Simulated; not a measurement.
**Single-point calculation, with input and output: Al3Ni2**

System: Al3Ni2 (5 atoms in the cell).
Method: DFT PBE, scalar-relativistic, plane waves, PAW, no spin polarisation.

The structure derives from a Materials Project entry. It belongs to a series of runs on one base structure; here: atom 1 (Al) moved +0.300 A along Cartesian [1 -1 0]. Figures and captions count atoms from 1; the log counts them from 0 in places.

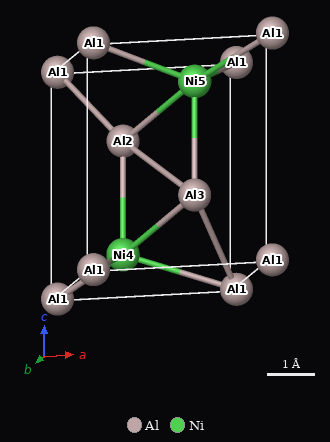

Fig. 1: The structure as given in the input (ball-and-stick view of the cell of the calculation, seen at an oblique angle; atoms are numbered from 1 in the order of the input).

Input
```yaml
crystal:
  lattice:
    - [4.0427421002, 0.0, 0.0]
    - [-2.0213710501, 3.5011173598, 0.0]
    - [0.0, 0.0, 4.9053659425]
  atoms:
    - { symbol: Al, position: [0.0221774095, -0.0605898096, 0.0] }
    - { symbol: Al, position: [0.3333333333, 0.6666666667, 0.647616102] }
    - { symbol: Al, position: [0.6666666667, 0.3333333333, 0.352383898] }
    - { symbol: Ni, position: [0.3333333333, 0.6666666667, 0.1465844826] }
    - { symbol: Ni, position: [0.6666666667, 0.3333333333, 0.8534155174] }
basis:
  ecutwfc: 420
kpoints:
  mp_grid: { grid: [15, 15, 10] }
hamiltonian:
  xc: pbe
scf:
  occupations: { method: gaussian, width: 0.15 }
output:
  forces: true
  stress: true
  eigenvalues: true
```

Hardware: 1 thread of an Arm (aarch64) CPU, shared host.

Output
```
Engine: dft, aarch64-unknown-linux-gnu
Pseudopotentials: kind: paw
Pseudopotential: Al, paw, valence charge 3, recommended cutoff 420 eV (normal), Al.paw
Pseudopotential: Ni, paw, valence charge 18, recommended cutoff 420 eV (normal), Ni.paw
Functional definition: PBE
  parameter kappa = 0.804
  parameter beta = 0.06672455060314922
  exchange = pbe_x(kappa = kappa, mu = beta*pi^2/3)
  correlation = pbe_c(beta = beta)
Crystal: 5 atoms, lattice volume = 69.431 Å³
Basis set: ecut = 420 eV, 1373 PW (Γ), exchange–correlation on 60×60×72 points (8 copies of the dense FFT grid, shifted against one another)
Bands: 28, of which v1, the nominal top of the filled ones, is band 23 counted from 1 (22 counted from 0)
Symmetry: 1 space group operations
Space group: P1 (ITA 1), of the structure as read, at distance tolerance 4.1e-5 Å
k-points: 1126 of 2250 (time reversal used)
Non-local potential: Al, projectors of the file, l = 0: 2, l = 1: 2, l = 2: 1
Non-local potential: Ni, projectors of the file, l = 0: 3, l = 1: 2, l = 2: 3, l = 3: 1
PAW form: soft (Blöchl's): semilocal exchange-correlation on the pseudo side does not see the compensation charge
PAW one-centre angular grid: Al, 110 points (default); XC on 64 Gauss nodes
PAW one-centre angular grid: Ni, 590 points (default); XC on 64 Gauss nodes
Initial density: superposition of atomic densities (neutral atoms: chi_scale 0, normalization atom), corrected by the library's trained network
Initial wavefunctions: pseudopotential atomic-orbital guess
Functional: x = pbe(κ = 0.804, μ = 0.2195149727645171), c = pbe(β = 0.06672455060314922)
SCF iter   1: F=—  HF=-13294.513291 eV  |F-HF|=—  |Δ(HF+E_count)|=         —  Δρ=2.30e-3  dr2=3.19e-3  ethr=1.77e-3  ⟨swp⟩=6.0  Hψ=141076  notcnv=0
preconditioner: auto → Kerker (q_TF=auto, 2.538 Å⁻¹)  [metal: Δε(μ)=0.003 eV  Ē_g=6.566 eV  σ=0.150 eV  W_gap=0.01  n_scr=20 (ndim 8)  ℏωp=24.0 eV  f_vac=0.000  D(μ)=1.45/eV (n_scr^D=8)]
SCF iter   2: F=—  HF=-13294.513131 eV  |F-HF|=—  |Δ(HF+E_count)|=   1.60e-4  Δρ=1.13e-3  dr2=8.98e-4  ethr=7.09e-6  ⟨swp⟩=2.1  Hψ=60960  notcnv=0
SCF iter   3: F=—  HF=-13294.513094 eV  |F-HF|=—  |Δ(HF+E_count)|=   3.74e-5  Δρ=5.50e-4  dr2=2.96e-4  ethr=2.00e-6  ⟨swp⟩=2.6  Hψ=46505  notcnv=0
SCF iter   4: F=—  HF=-13294.513061 eV  |F-HF|=—  |Δ(HF+E_count)|=   3.30e-5  Δρ=1.99e-4  dr2=2.62e-5  ethr=6.57e-7  ⟨swp⟩=2.3  Hψ=45482  notcnv=0
SCF iter   5: F=—  HF=-13294.513033 eV  |F-HF|=—  |Δ(HF+E_count)|=   2.82e-5  Δρ=6.48e-5  dr2=2.87e-6  ethr=5.81e-8  ⟨swp⟩=1.1  Hψ=32053  notcnv=0
SCF iter   6: F=—  HF=-13294.513032 eV  |F-HF|=—  |Δ(HF+E_count)|=   1.96e-7  Δρ=2.35e-5  dr2=2.90e-7  ethr=6.39e-9  ⟨swp⟩=2.3  Hψ=46554  notcnv=0
SCF iter   7: F=-13294.513032 eV  HF=-13294.513032 eV  |F-HF|=2.45e-8  |Δ(HF+E_count)|=   1.26e-8  Δρ=9.12e-6  dr2=4.88e-8  ethr=2.22e-10  ⟨swp⟩=7.1  Hψ=144164  notcnv=0
SCF 1 converged in 7 iterations: F = -13294.513032 eV  dr2 = 4.88e-8
  greatest PAW one-centre occupation: 1.001 electrons in one spin orbital (limit 2), on the Ni atom at site 3 (counted from 0), in its partial waves of l = 1
```

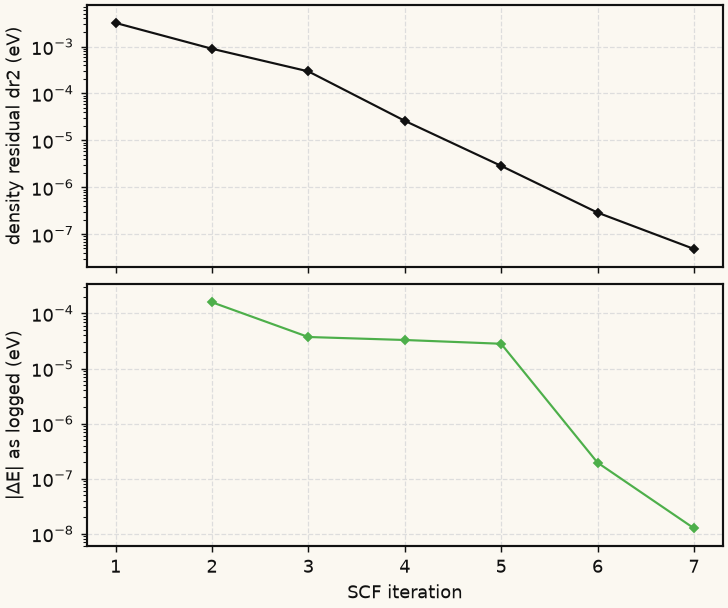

Fig. 2: Convergence of the self-consistent field: density residual dr2 and size of the energy change against the SCF iteration. The residual falls at every step.

```
SCF converged after 7 iterations
Free energy (F): -13294.513032 eV
Harris-Foulkes:  -13294.513032 eV  (|F-HF|=2.45e-8)
Internal energy: -13294.496733 eV  (E = F + TS)
E sigma→0 (E₀):  -13294.504883 eV
Entropy (-TS):   -0.016299 eV (-3.260 meV/atom)
Fermi energy:    10.983350 eV
--- Per-component energies (eV) ---
  E_band       = -775.815739
  E_kinetic    = 643.519427
  E_local      = -10315.996546  (includes V_loc(G=0)·N_el)
  E_nonlocal   = 1300.751856
  E_hartree    = 4486.023657
  E_xc         = -292.337247
  E_vxc        = -310.251029  (∫ρ·V_xc dr)
  E_paw        = -4663.869840  (= ΣΔE_a)
  E_vpaw       = -1065.899526  (= ΣTr[D̂ρ^β])
  E_aug_tail   = 0.000994  (compensation charges beyond the density's cutoff)
  E_ewald      = -4452.589034
  E_smearing   = -0.016299  (= −TS)
  E_closure    = -0.000000  (closes the sum)
  Σ components = -13294.513032   (vs F -13294.513032, Δ=0.00e0)
--- Forces (eV/Å), atoms counted from 1 ---
  atom   1  Al    -2.49307744     2.47977624    -0.07782875
  atom   2  Al     0.36639282    -0.27649374    -0.13367006
  atom   3  Al     0.18666293    -0.27576682     0.09784785
  atom   4  Ni     1.52764222    -0.97301424     0.35472499
  atom   5  Ni     0.41235480    -0.95447116    -0.24108949
  max |Σ_I F_I| component: 3.03e-5 eV/Å
--- Stress (GPa, compression-positive) ---
        4.122643      -1.524922       1.131376
       -1.524922       3.812347      -0.024081
        1.131376      -0.024081       1.942102
  P = ⅓ Tr σ = 3.2924 GPa (32.924 kbar)
--- Band table (eV; the first three rows and the last of 1126) ---
  k-point 0: bands = ["-92.3722", "-92.3641", "-52.8626", "-52.8365", "-52.7930", "-52.7793", "-52.6845", "-52.6798", "0.5631", "5.7837", "6.1635", "7.4641", "7.5308", "8.0654", "8.1381", "8.8650", "8.9021", "9.2936", "9.3368", "9.3523", "9.7082", "12.1058", "12.1441", "14.1670", "14.1994", "15.0579", "15.3936", "17.4157"]
  k-point 1: bands = ["-92.3722", "-92.3641", "-52.8626", "-52.8364", "-52.7930", "-52.7793", "-52.6845", "-52.6798", "0.6233", "5.1838", "6.6052", "7.4548", "7.5197", "8.0560", "8.1301", "8.8835", "8.9212", "9.1568", "9.3558", "9.3581", "10.1055", "12.1706", "12.2065", "14.1929", "14.2247", "15.0617", "15.4095", "16.9541"]
  k-point 2: bands = ["-92.3722", "-92.3641", "-52.8626", "-52.8365", "-52.7930", "-52.7793", "-52.6845", "-52.6798", "0.8019", "4.3789", "6.9902", "7.4312", "7.4934", "8.0316", "8.1097", "8.9325", "8.9761", "9.0630", "9.3593", "9.3633", "10.9664", "12.3628", "12.3923", "14.2638", "14.2934", "15.0611", "15.4629", "16.1898"]
  k-point 1125: bands = ["-92.3717", "-92.3646", "-52.8664", "-52.8322", "-52.7936", "-52.7793", "-52.6909", "-52.6739", "2.8542", "4.3715", "6.3998", "6.9436", "7.8227", "8.1662", "8.3376", "8.5592", "8.7214", "8.9826", "9.1367", "9.3131", "9.3407", "9.6286", "9.9338", "12.7863", "13.0805", "13.5810", "14.6390", "16.4743"]
```

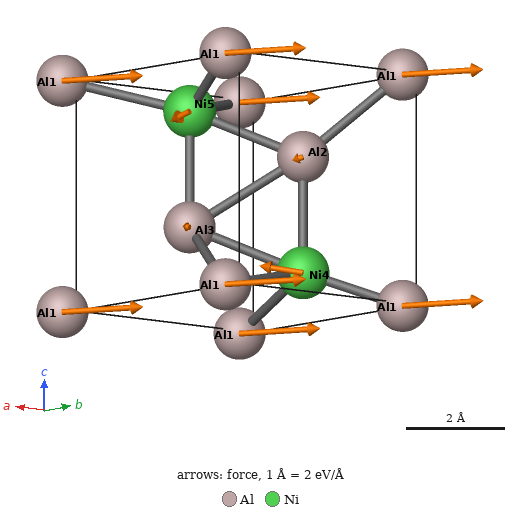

Fig. 3: Forces on the atoms as orange arrows (ball-and-stick view of the cell of the calculation, seen at an oblique angle; atoms are numbered from 1 in the order of the input). The largest act on Al1 (3.52 eV/Å); Ni4 (1.85 eV/Å); Ni5 (1.07 eV/Å). The geometry is not a stationary point of this energy.

Key numbers

```csv
quantity,value
outcome,converged
space group (tolerance 0.01 Å),P1 (1)
electrons treated,45
free energy,−13294.5130 eV
Fermi energy,10.983 eV
gap on the k-point mesh,none (metallic)
pressure,3.29 GPa
largest force (length of the vector),3.517 eV/Å
wall time,3.4 min
peak memory,1.7 GiB
```

Remarks

The run has no spin polarisation, so a magnetic state may lie lower.
